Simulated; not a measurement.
# SrHI: the cell at several levels of theory, part 3 of 3

Plane waves.

**4. Relaxation with PBE-D4**

The input, input.yaml:

```yaml
crystal:
  lattice:
    - [4.294233397, 0.0, 0.0]
    - [0.0, 4.294233397, 0.0]
    - [0.0, 0.0, 8.1904506459]
  atoms:
    - { symbol: Sr, position: [0.0, 0.5, 0.1560596868] }
    - { symbol: Sr, position: [0.5, 0.0, 0.8439403132] }
    - { symbol: H, position: [0.5, 0.5, 0.0] }
    - { symbol: H, position: [0.0, 0.0, 0.0] }
    - { symbol: I, position: [0.0, 0.5, 0.6647670965] }
    - { symbol: I, position: [0.5, 0.0, 0.3352329035] }
kpoints:
  mp_grid: { grid: [6, 6, 4] }
hamiltonian:
  xc: pbe
  dispersion: d4
scf:
  occupations: { method: fermi_dirac, width: 0.02 }
relax:
  f_tol: 0.005
  cell: {}
output:
  write_density: true
  write_potential: true
  elf: true
  volumetric_format: npy
```

The run is started by

```console
$ dft run input.yaml --threads 2 --pin off --max-ram 29491MiB --backend cpu --events-out ev --progress --plain --runs-dir out
```

The log of the run:

```text
Engine: dft, x86_64-unknown-linux-gnu
Pseudopotentials: kind: paw
Pseudopotential: Sr, paw, valence charge 10, recommended cutoff 420 eV (normal), Sr.paw
Pseudopotential: H, paw, valence charge 1, recommended cutoff 420 eV (normal), H.paw
Pseudopotential: I, paw, valence charge 17, recommended cutoff 420 eV (normal), I.paw
Functional definition: PBE
  parameter kappa = 0.804
  parameter beta = 0.06672455060314922
  exchange = pbe_x(kappa = kappa, mu = beta*pi^2/3)
  correlation = pbe_c(beta = beta)
Crystal: 6 atoms, lattice volume = 151.036 Å³
Basis set: ecut = 420 eV, 2955 PW (Γ), exchange–correlation on 60×60×120 points (8 copies of the dense FFT grid, shifted against one another)
Bands: 34, of which v1, the nominal top of the filled ones, is band 28 counted from 1 (27 counted from 0)
Symmetry: 16 space group operations
Space group: P4/nmm (ITA 129), of the structure as read, at distance tolerance 5.3e-5 Å
k-points: 30 of 144
Non-local potential: Sr, projectors of the file, l = 0: 3, l = 1: 2, l = 2: 2
Non-local potential: H, projectors of the file, l = 0: 2, l = 1: 1
Non-local potential: I, projectors of the file, l = 0: 2, l = 1: 2, l = 2: 2, l = 3: 2
PAW form: soft (Blöchl's): semilocal exchange-correlation on the pseudo side does not see the compensation charge
PAW one-centre angular grid: Sr, 110 points (default); XC on 64 Gauss nodes
PAW one-centre angular grid: H, 110 points (default); XC on 64 Gauss nodes
PAW one-centre angular grid: I, 590 points (default); XC on 64 Gauss nodes
Initial density: superposition of atomic densities (neutral atoms: chi_scale 0, normalization atom), corrected by the library's trained network
Initial wavefunctions: pseudopotential atomic-orbital guess
Functional: x = pbe(κ = 0.804, μ = 0.2195149727645171), c = pbe(β = 0.06672455060314922)
SCF iter   1: F=—  HF=-22154.288006 eV  |F-HF|=—  |Δ(HF+E_count)|=         —  Δρ=1.09e-3  dr2=2.88e-3  ethr=1.77e-3  ⟨swp⟩=13.6  Hψ=6133  notcnv=0
preconditioner: auto → Resta (q_TF=auto, 2.312 Å⁻¹)  ε∞=2.7  [insulator: Δε(μ)=3.089 eV  Ē_g=13.146 eV  σ=0.020 eV  W_gap=1.00  n_scr=38 (ndim 8)  ℏωp=17.1 eV  f_vac=0.000  D(μ)=0.00/eV (n_scr^D=0)  ε∞_Penn≈2.7]
SCF iter   2: F=—  HF=-22154.290505 eV  |F-HF|=—  |Δ(HF+E_count)|=   2.50e-3  Δρ=5.95e-4  dr2=6.84e-4  ethr=5.14e-6  ⟨swp⟩=3.6  Hψ=2792  notcnv=0  defer=50
SCF iter   3: F=—  HF=-22154.290898 eV  |F-HF|=—  |Δ(HF+E_count)|=   3.93e-4  Δρ=1.92e-4  dr2=3.42e-5  ethr=1.22e-6  ⟨swp⟩=2.7  Hψ=1742  notcnv=0  defer=50
SCF iter   4: F=—  HF=-22154.290945 eV  |F-HF|=—  |Δ(HF+E_count)|=   4.75e-5  Δρ=7.54e-5  dr2=5.86e-6  ethr=6.11e-8  ⟨swp⟩=2.0  Hψ=1810  notcnv=0  defer=50
SCF iter   5: F=—  HF=-22154.290961 eV  |F-HF|=—  |Δ(HF+E_count)|=   1.63e-5  Δρ=1.39e-5  dr2=2.82e-7  ethr=1.05e-8  ⟨swp⟩=2.0  Hψ=1450  notcnv=0  defer=50
SCF iter   6: F=-22154.290962 eV  HF=-22154.290962 eV  |F-HF|=1.23e-8  |Δ(HF+E_count)|=   3.83e-7  Δρ=2.69e-6  dr2=1.28e-8  ethr=1.79e-10  ⟨swp⟩=10.0  Hψ=7557  notcnv=0
SCF 1 converged in 6 iterations: F = -22154.290962 eV  dr2 = 1.28e-8
relax step   1: F+E_penalty+E_count = -22154.29096183 eV  Δ(F+E_penalty+E_count) = +0.000e0 eV  max|allowed force component| = 3.473e-2 eV/Å  Δτ_max = 0.0000 Å  P = +0.120 GPa  Ω = 151.036 Å³  (6 SCF iters, dr2 threshold 1.00e-7 eV, accepted)
Crystal: 6 atoms, lattice volume = 151.459 Å³
Basis set: ecut = 420 eV, 2947 PW (Γ), exchange–correlation on 60×60×120 points (8 copies of the dense FFT grid, shifted against one another)
Initial density: handed on by an earlier stage of this run
Initial wavefunctions: those handed on with the density
iter 1 solved again at ethr=3.56e-6 eV; its pass at ethr=3.10e-3 eV (dr2=1.99e-3 eV) is discarded
SCF iter   1: F=—  HF=-22154.292358 eV  |F-HF|=—  |Δ(HF+E_count)|=         —  Δρ=9.62e-4  dr2=2.53e-3  ethr=3.56e-6  ⟨swp⟩=3.0  Hψ=6953  notcnv=0
preconditioner: auto → Resta (q_TF=auto, 2.311 Å⁻¹)  ε∞=2.7  [insulator: Δε(μ)=3.102 eV  Ē_g=13.133 eV  σ=0.020 eV  W_gap=1.00  n_scr=38 (ndim 8)  ℏωp=17.1 eV  f_vac=0.000  D(μ)=0.00/eV (n_scr^D=0)  ε∞_Penn≈2.7]
SCF iter   2: F=—  HF=-22154.291728 eV  |F-HF|=—  |Δ(HF+E_count)|=   6.30e-4  Δρ=4.05e-4  dr2=2.46e-4  ethr=3.56e-6  ⟨swp⟩=2.3  Hψ=1533  notcnv=0
SCF iter   3: F=—  HF=-22154.291678 eV  |F-HF|=—  |Δ(HF+E_count)|=   5.02e-5  Δρ=1.46e-4  dr2=2.59e-5  ethr=4.40e-7  ⟨swp⟩=2.0  Hψ=1459  notcnv=0
SCF iter   4: F=—  HF=-22154.291647 eV  |F-HF|=—  |Δ(HF+E_count)|=   3.09e-5  Δρ=3.37e-5  dr2=1.65e-6  ethr=4.62e-8  ⟨swp⟩=2.9  Hψ=1913  notcnv=0
SCF iter   5: F=-22154.291647 eV  HF=-22154.291647 eV  |F-HF|=6.28e-8  |Δ(HF+E_count)|=   5.71e-7  Δρ=7.40e-6  dr2=7.98e-8  ethr=3.31e-10  ⟨swp⟩=10.9  Hψ=7887  notcnv=0
SCF 2 converged in 5 iterations: F = -22154.291647 eV  dr2 = 7.98e-8
relax step   2: F+E_penalty+E_count = -22154.29164732 eV  Δ(F+E_penalty+E_count) = -6.855e-4 eV  max|allowed force component| = 4.588e-2 eV/Å  Δτ_max = 0.0153 Å  P = +0.053 GPa  Ω = 151.459 Å³  energy of the carried Pulay correction = -9.039e-5 eV  (5 SCF iters, dr2 threshold 1.86e-7 eV, accepted)
Crystal: 6 atoms, lattice volume = 151.694 Å³
Basis set: ecut = 420 eV, 2963 PW (Γ), exchange–correlation on 60×60×120 points (8 copies of the dense FFT grid, shifted against one another)
iter 1 solved again at ethr=1.64e-6 eV; its pass at ethr=3.10e-3 eV (dr2=9.19e-4 eV) is discarded
SCF iter   1: F=—  HF=-22154.292734 eV  |F-HF|=—  |Δ(HF+E_count)|=         —  Δρ=4.13e-4  dr2=1.03e-3  ethr=1.64e-6  ⟨swp⟩=3.8  Hψ=6499  notcnv=0
preconditioner: auto → Resta (q_TF=auto, 2.311 Å⁻¹)  ε∞=2.7  [insulator: Δε(μ)=3.112 eV  Ē_g=13.136 eV  σ=0.020 eV  W_gap=1.00  n_scr=38 (ndim 8)  ℏωp=17.1 eV  f_vac=0.000  D(μ)=0.00/eV (n_scr^D=0)  ε∞_Penn≈2.7]
SCF iter   2: F=—  HF=-22154.292484 eV  |F-HF|=—  |Δ(HF+E_count)|=   2.49e-4  Δρ=1.38e-4  dr2=4.48e-5  ethr=1.64e-6  ⟨swp⟩=2.7  Hψ=1645  notcnv=0
SCF iter   3: F=—  HF=-22154.292437 eV  |F-HF|=—  |Δ(HF+E_count)|=   4.72e-5  Δρ=5.77e-5  dr2=4.47e-6  ethr=8.00e-8  ⟨swp⟩=2.0  Hψ=1461  notcnv=0
SCF iter   4: F=—  HF=-22154.292437 eV  |F-HF|=—  |Δ(HF+E_count)|=   5.89e-7  Δρ=1.29e-5  dr2=2.30e-7  ethr=7.99e-9  ⟨swp⟩=2.0  Hψ=1442  notcnv=0
SCF iter   5: F=-22154.292437 eV  HF=-22154.292437 eV  |F-HF|=6.73e-9  |Δ(HF+E_count)|=   3.91e-8  Δρ=2.75e-6  dr2=7.50e-9  ethr=2.35e-10  ⟨swp⟩=10.0  Hψ=7198  notcnv=0
SCF 3 converged in 5 iterations: F = -22154.292437 eV  dr2 = 7.50e-9
relax step   3: F+E_penalty+E_count = -22154.29243659 eV  Δ(F+E_penalty+E_count) = -7.893e-4 eV  max|allowed force component| = 1.545e-2 eV/Å  Δτ_max = 0.0045 Å  P = +0.031 GPa  Ω = 151.694 Å³  energy of the carried Pulay correction = -1.403e-4 eV  (5 SCF iters, dr2 threshold 1.32e-7 eV, accepted)
Crystal: 6 atoms, lattice volume = 152.498 Å³
Basis set: ecut = 420 eV, 2979 PW (Γ), exchange–correlation on 60×60×120 points (8 copies of the dense FFT grid, shifted against one another)
iter 1 solved again at ethr=7.51e-6 eV; its pass at ethr=3.10e-3 eV (dr2=4.21e-3 eV) is discarded
SCF iter   1: F=—  HF=-22154.294720 eV  |F-HF|=—  |Δ(HF+E_count)|=         —  Δρ=7.97e-4  dr2=4.31e-3  ethr=7.51e-6  ⟨swp⟩=2.5  Hψ=6418  notcnv=0
preconditioner: auto → Resta (q_TF=auto, 2.309 Å⁻¹)  ε∞=2.7  [insulator: Δε(μ)=3.149 eV  Ē_g=13.135 eV  σ=0.020 eV  W_gap=1.00  n_scr=38 (ndim 8)  ℏωp=17.0 eV  f_vac=0.001  D(μ)=0.00/eV (n_scr^D=0)  ε∞_Penn≈2.7]
SCF iter   2: F=—  HF=-22154.293664 eV  |F-HF|=—  |Δ(HF+E_count)|=   1.06e-3  Δρ=3.05e-4  dr2=2.04e-4  ethr=7.51e-6  ⟨swp⟩=3.2  Hψ=1633  notcnv=0
SCF iter   3: F=—  HF=-22154.293631 eV  |F-HF|=—  |Δ(HF+E_count)|=   3.32e-5  Δρ=1.48e-4  dr2=3.04e-5  ethr=3.65e-7  ⟨swp⟩=2.1  Hψ=1311  notcnv=0
SCF iter   4: F=—  HF=-22154.293607 eV  |F-HF|=—  |Δ(HF+E_count)|=   2.40e-5  Δρ=3.18e-5  dr2=1.21e-6  ethr=5.43e-8  ⟨swp⟩=2.1  Hψ=1385  notcnv=0
SCF iter   5: F=-22154.293608 eV  HF=-22154.293607 eV  |F-HF|=4.44e-8  |Δ(HF+E_count)|=   5.50e-7  Δρ=7.05e-6  dr2=6.31e-8  ethr=1.32e-10  ⟨swp⟩=8.2  Hψ=8134  notcnv=0
SCF 4 converged in 5 iterations: F = -22154.293608 eV  dr2 = 6.31e-8
relax step   4: F+E_penalty+E_count = -22154.29360752 eV  Δ(F+E_penalty+E_count) = -1.171e-3 eV  max|allowed force component| = 2.069e-2 eV/Å  Δτ_max = 0.0076 Å  P = -0.015 GPa  Ω = 152.498 Å³  energy of the carried Pulay correction = -3.109e-4 eV  (5 SCF iters, dr2 threshold 7.41e-8 eV, accepted)
Crystal: 6 atoms, lattice volume = 153.163 Å³
Basis set: ecut = 420 eV, 2981 PW (Γ), exchange–correlation on 60×60×120 points (8 copies of the dense FFT grid, shifted against one another)
iter 1 solved again at ethr=3.45e-6 eV; its pass at ethr=3.10e-3 eV (dr2=1.93e-3 eV) is discarded
SCF iter   1: F=—  HF=-22154.294872 eV  |F-HF|=—  |Δ(HF+E_count)|=         —  Δρ=8.73e-4  dr2=2.03e-3  ethr=3.45e-6  ⟨swp⟩=3.0  Hψ=6863  notcnv=0
preconditioner: auto → Resta (q_TF=auto, 2.307 Å⁻¹)  ε∞=2.7  [insulator: Δε(μ)=3.169 eV  Ē_g=13.123 eV  σ=0.020 eV  W_gap=1.00  n_scr=38 (ndim 8)  ℏωp=17.0 eV  f_vac=0.001  D(μ)=0.00/eV (n_scr^D=0)  ε∞_Penn≈2.7]
SCF iter   2: F=—  HF=-22154.294395 eV  |F-HF|=—  |Δ(HF+E_count)|=   4.77e-4  Δρ=4.31e-4  dr2=2.18e-4  ethr=3.45e-6  ⟨swp⟩=3.0  Hψ=1901  notcnv=0
SCF iter   3: F=—  HF=-22154.294386 eV  |F-HF|=—  |Δ(HF+E_count)|=   9.41e-6  Δρ=1.67e-4  dr2=3.03e-5  ethr=3.90e-7  ⟨swp⟩=2.2  Hψ=1396  notcnv=0
SCF iter   4: F=—  HF=-22154.294354 eV  |F-HF|=—  |Δ(HF+E_count)|=   3.18e-5  Δρ=2.64e-5  dr2=1.02e-6  ethr=5.40e-8  ⟨swp⟩=2.1  Hψ=1444  notcnv=0
SCF iter   5: F=—  HF=-22154.294363 eV  |F-HF|=—  |Δ(HF+E_count)|=   9.34e-6  Δρ=4.62e-6  dr2=2.74e-8  ethr=4.78e-11  ⟨swp⟩=8.1  Hψ=7927  notcnv=0
SCF iter   6: F=-22154.294363 eV  HF=-22154.294363 eV  |F-HF|=3.35e-10  |Δ(HF+E_count)|=   3.85e-8  Δρ=1.04e-6  dr2=1.88e-9  ethr=4.78e-11  ⟨swp⟩=9.2  Hψ=6404  notcnv=0
SCF 5 converged in 6 iterations: F = -22154.294363 eV  dr2 = 1.88e-9
relax step   5: F+E_penalty+E_count = -22154.29436308 eV  Δ(F+E_penalty+E_count) = -7.556e-4 eV  max|allowed force component| = 5.598e-3 eV/Å  Δτ_max = 0.0102 Å  P = +0.005 GPa  Ω = 153.163 Å³  energy of the carried Pulay correction = -4.513e-4 eV  (6 SCF iters, dr2 threshold 2.68e-8 eV, accepted)
Crystal: 6 atoms, lattice volume = 153.573 Å³
iter 1 solved again at ethr=1.65e-6 eV; its pass at ethr=3.10e-3 eV (dr2=9.23e-4 eV) is discarded
SCF iter   1: F=—  HF=-22154.294614 eV  |F-HF|=—  |Δ(HF+E_count)|=         —  Δρ=4.69e-4  dr2=8.60e-4  ethr=1.65e-6  ⟨swp⟩=3.0  Hψ=6480  notcnv=0
preconditioner: auto → Resta (q_TF=auto, 2.306 Å⁻¹)  ε∞=2.7  [insulator: Δε(μ)=3.175 eV  Ē_g=13.117 eV  σ=0.020 eV  W_gap=1.00  n_scr=38 (ndim 8)  ℏωp=17.0 eV  f_vac=0.002  D(μ)=0.00/eV (n_scr^D=0)  ε∞_Penn≈2.7]
SCF iter   2: F=—  HF=-22154.294400 eV  |F-HF|=—  |Δ(HF+E_count)|=   2.14e-4  Δρ=2.07e-4  dr2=5.23e-5  ethr=1.54e-6  ⟨swp⟩=3.0  Hψ=1881  notcnv=0
SCF iter   3: F=—  HF=-22154.294369 eV  |F-HF|=—  |Δ(HF+E_count)|=   3.12e-5  Δρ=9.44e-5  dr2=9.16e-6  ethr=9.35e-8  ⟨swp⟩=2.2  Hψ=1306  notcnv=0
SCF iter   4: F=—  HF=-22154.294370 eV  |F-HF|=—  |Δ(HF+E_count)|=   1.03e-6  Δρ=1.40e-5  dr2=2.66e-7  ethr=1.64e-8  ⟨swp⟩=2.0  Hψ=1484  notcnv=0
SCF iter   5: F=—  HF=-22154.294371 eV  |F-HF|=—  |Δ(HF+E_count)|=   8.80e-7  Δρ=3.47e-6  dr2=1.46e-8  ethr=4.76e-10  ⟨swp⟩=2.0  Hψ=1558  notcnv=0
SCF iter   6: F=-22154.294371 eV  HF=-22154.294371 eV  |F-HF|=1.26e-9  |Δ(HF+E_count)|=   3.33e-9  Δρ=6.88e-7  dr2=9.57e-10  ethr=3.50e-12  ⟨swp⟩=8.8  Hψ=6661  notcnv=0
SCF 6 converged in 6 iterations: F = -22154.294371 eV  dr2 = 9.57e-10
relax step   6: F+E_penalty+E_count = -22154.29437111 eV  Δ(F+E_penalty+E_count) = -8.028e-6 eV  max|allowed force component| = 2.247e-3 eV/Å  Δτ_max = 0.0057 Å  P = -0.007 GPa  Ω = 153.573 Å³  energy of the carried Pulay correction = -5.376e-4 eV  (6 SCF iters, dr2 threshold 1.96e-9 eV, accepted)
Initial wavefunctions: pseudopotential atomic-orbital guess (no wavefunctions were taken with the density)
iter 1 solved again at ethr=7.79e-7 eV; its pass at ethr=3.10e-3 eV (dr2=4.36e-4 eV) is discarded
SCF iter   1: F=—  HF=-22154.288515 eV  |F-HF|=—  |Δ(HF+E_count)|=         —  Δρ=4.54e-4  dr2=7.65e-6  ethr=7.79e-7  ⟨swp⟩=3.8  Hψ=8986  notcnv=0
preconditioner: auto → Resta (q_TF=auto, 2.306 Å⁻¹)  ε∞=2.7  [insulator: Δε(μ)=3.168 eV  Ē_g=13.115 eV  σ=0.020 eV  W_gap=1.00  n_scr=38 (ndim 8)  ℏωp=17.0 eV  f_vac=0.002  D(μ)=0.00/eV (n_scr^D=0)  ε∞_Penn≈2.7]
SCF iter   2: F=—  HF=-22154.293366 eV  |F-HF|=—  |Δ(HF+E_count)|=   4.85e-3  Δρ=2.29e-4  dr2=1.77e-6  ethr=1.37e-8  ⟨swp⟩=2.1  Hψ=1554  notcnv=0
SCF iter   3: F=—  HF=-22154.295013 eV  |F-HF|=—  |Δ(HF+E_count)|=   1.65e-3  Δρ=2.17e-5  dr2=2.55e-8  ethr=3.15e-9  ⟨swp⟩=2.0  Hψ=1492  notcnv=0
SCF iter   4: F=—  HF=-22154.295028 eV  |F-HF|=—  |Δ(HF+E_count)|=   1.47e-5  Δρ=1.14e-6  dr2=1.39e-9  ethr=4.56e-11  ⟨swp⟩=2.5  Hψ=1918  notcnv=0
SCF iter   5: F=—  HF=-22154.295028 eV  |F-HF|=—  |Δ(HF+E_count)|=   1.08e-8  Δρ=3.38e-7  dr2=2.32e-10  ethr=2.48e-12  ⟨swp⟩=2.4  Hψ=1572  notcnv=0
SCF iter   6: F=-22154.295028 eV  HF=-22154.295028 eV  |F-HF|=1.82e-11  |Δ(HF+E_count)|=  4.22e-10  Δρ=8.63e-8  dr2=2.03e-11  ethr=1.00e-12  ⟨swp⟩=8.8  Hψ=6018  notcnv=0
SCF 7 converged in 6 iterations: F = -22154.295028 eV  dr2 = 2.03e-11
relax step   7: F+E_penalty+E_count = -22154.29502759 eV  Δ(F+E_penalty+E_count) = -6.565e-4 eV  max|allowed force component| = 2.323e-3 eV/Å  Δτ_max = 0.0000 Å  P = -0.006 GPa  Ω = 153.573 Å³  stress off target by 1.12e-2 GPa  SCF on the basis re-selected at this cell (its energy is not comparable with the rows above)  (6 SCF iters)
basis re-selected at this cell: Δ(F+E_penalty+E_count) = -6.565e-4 eV, ΔP = +0.002 GPa vs the last step (what re-selecting the basis moved, of the pressure what is left beyond the Pulay correction that the steps carried, after the strain that the cell walked since its last selection, with what the two solves' SCF thresholds leave and, on support functions, any second-order correction that the steps lacked; it is no measure of the basis error at this ecutwfc). This SCF's stress stands 1.12e-2 GPa from its target on what of the cell is left free (relax.cell.stress_tol is 5.00e-2 GPa) and its largest allowed force component is 2.32e-3 eV/Å (relax.f_tol is 5.00e-3 eV/Å): within both
SCF converged after 6 iterations
Free energy (F): -22154.295028 eV
Harris-Foulkes:  -22154.295028 eV  (|F-HF|=1.82e-11)
Internal energy: -22154.295028 eV  (E = F + TS)
E sigma→0 (E₀):  -22154.295028 eV
Fermi energy:    7.656928 eV
--- Per-component energies (eV) ---
  E_band       = -937.746761
  E_kinetic    = 896.409615
  E_local      = -5287.565954  (includes V_loc(G=0)·N_el)
  E_nonlocal   = 225.836081
  E_hartree    = 2376.116434
  E_xc         = -622.486753
  E_vxc        = -606.862474  (∫ρ·V_xc dr)
  E_paw        = -15023.986842  (= ΣΔE_a)
  E_vpaw       = -917.794634  (= ΣTr[D̂ρ^β])
  E_aug_tail   = -0.002500  (compensation charges beyond the density's cutoff)
  E_ewald      = -4717.352300
  E_disp       = -1.262808  (pairwise vdW)
  E_smearing   = -0.000000  (= −TS)
  E_closure    = 0.000000  (closes the sum)
  Σ components = -22154.295028   (vs F -22154.295028, Δ=0.00e0)
--- Forces (eV/Å), atoms counted from 1 ---
  atom   1  Sr     0.00000000     0.00000000    -0.00232292
  atom   2  Sr     0.00000000     0.00000000     0.00232292
  atom   3  H      0.00000000     0.00000000     0.00000000
  atom   4  H      0.00000000     0.00000000    -0.00000000
  atom   5  I      0.00000000     0.00000000    -0.00167043
  atom   6  I      0.00000000     0.00000000     0.00167043
  max |Σ_I F_I| component: 4.34e-19 eV/Å
--- Stress (GPa, compression-positive) ---
       -0.011167       0.000000       0.000000
        0.000000      -0.011167       0.000000
        0.000000       0.000000       0.004801
  P = ⅓ Tr σ = -0.0058 GPa (-0.058 kbar)
--- Band table (eV; the first three rows and the last of 30) ---
  k-point 0: bands = ["-37.7737", "-37.7734", "-37.7700", "-37.7698", "-37.7649", "-37.7649", "-37.7643", "-37.7643", "-37.7621", "-37.7619", "-27.8628", "-27.8360", "-10.0506", "-9.8740", "-9.8643", "-9.8643", "-9.7712", "-9.7712", "-5.8222", "-5.3985", "2.3794", "4.6541", "4.7975", "4.7975", "4.8339", "4.8771", "5.3367", "5.3367", "9.5450", "9.7163", "10.8633", "10.8633", "11.1911", "11.3330"]
  k-point 1: bands = ["-37.7737", "-37.7734", "-37.7700", "-37.7698", "-37.7649", "-37.7649", "-37.7643", "-37.7643", "-37.7621", "-37.7619", "-27.8628", "-27.8361", "-10.0478", "-9.8778", "-9.8642", "-9.8642", "-9.7713", "-9.7713", "-5.7990", "-5.4213", "2.4959", "3.8904", "4.7848", "4.7848", "4.8356", "5.3531", "5.3531", "5.6598", "9.4477", "9.9244", "10.7151", "10.8569", "10.8569", "11.4928"]
  k-point 2: bands = ["-37.7737", "-37.7734", "-37.7700", "-37.7698", "-37.7649", "-37.7649", "-37.7643", "-37.7643", "-37.7621", "-37.7619", "-27.8627", "-27.8361", "-10.0449", "-9.8817", "-9.8641", "-9.8641", "-9.7714", "-9.7714", "-5.7726", "-5.4474", "2.6819", "3.4358", "4.7728", "4.7728", "4.8372", "5.3689", "5.3689", "6.0809", "9.3662", "10.0759", "10.6408", "10.8509", "10.8509", "11.2215"]
  k-point 29: bands = ["-37.7738", "-37.7738", "-37.7691", "-37.7691", "-37.7650", "-37.7650", "-37.7643", "-37.7643", "-37.7617", "-37.7617", "-27.8378", "-27.8378", "-10.0335", "-10.0335", "-9.9043", "-9.9043", "-9.8586", "-9.8586", "-5.3104", "-5.3104", "3.3055", "3.3055", "4.0993", "4.0993", "4.3281", "4.3281", "4.6719", "4.6719", "10.3911", "10.3911", "10.8977", "10.8977", "12.0146", "12.0146"]
--- Relaxed structure (6 steps of the walk, 6 accepted, 1 SCFs on fresh bases) ---
  F+E_penalty+E_count = -22154.29502759 eV   max|allowed force component| = 2.323e-3 eV/Å   (the final SCF, on the basis selected at the relaxed cell)
  cell:  # Å, volume = 153.5734 Å³
    - [4.265707506448778, 1.3588592899899033e-34, 0.0]
    - [1.3588592899899033e-34, 4.265707506448778, 0.0]
    - [0.0, 0.0, 8.439833937043137]
  atoms:
    - { symbol: Sr, position: [1.454095624129391e-35, 0.5, 0.1531429518848794] }
    - { symbol: Sr, position: [0.5, 2.5402875361296586e-36, 0.8468570481151206] }
    - { symbol: H, position: [0.5, 0.5, 5.294957356361015e-20] }
    - { symbol: H, position: [-1.7694416630972113e-35, 9.635573412905604e-37, 5.294957356361034e-20] }
    - { symbol: I, position: [2.803075901936174e-36, 0.5, 0.6670222635422612] }
    - { symbol: I, position: [0.5, 7.883650974195486e-37, 0.3329777364577386] }
```

It took 23 s on 2 threads of AMD EPYC 7R13 (Zen 3), shared host; peak memory 0.62 GiB.

The steps:

```tsv
step	energy change (meV/atom)	largest force (eV/Å)	pressure (GPa)	volume (Å³/atom)
1	0.0	0.0347	0.12	25.173
2	-0.1	0.0459	0.05	25.243
3	-0.2	0.0155	0.03	25.282
4	-0.4	0.0207	-0.02	25.416
5	-0.6	0.0056	0.00	25.527
6	-0.6	0.0022	-0.01	25.596
7	-0.7	0.0023	-0.01	25.596
```

Step 7 solves the same cell on a plane-wave basis chosen anew, so the energy can jump there without a move.

The table lists every geometry solved, with passes on a fresh basis, whose energies don't compare exactly with the rows above.

|  | before | after | change |
| --- | --- | --- | --- |
| a (Å) | 4.294 | 4.266 | -0.66 % |
| c (Å) | 8.190 | 8.440 | +3.04 % |
| volume (Å³/atom) | 25.173 | 25.596 | +1.68 % |
| shortest distance (Å) | 2.499 | 2.494 | -0.19 % |
| space group | P4/nmm | P4/nmm | same |

**5. The cells side by side**

This closing draws on all 3 parts.

```
       level  a (Å)  c (Å)  volume (Å³/atom)  space group  SCF geometries
  PBE-D3(BJ)  4.294  8.190            25.173       P4/nmm               9
r2SCAN+rVV10  4.303  8.375            25.842       P4/nmm               7
      PBE-D4  4.266  8.440            25.596       P4/nmm               7
```

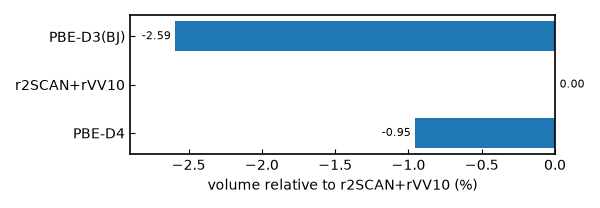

Relaxed volume of each level against r2SCAN+rVV10.

The first relaxation changed the volume by -9.8 % from the start. The volume runs from PBE-D3(BJ) (least) to r2SCAN+rVV10 (most), a spread of 2.7 %, or 0.9 % in length if all axes shared it alike.
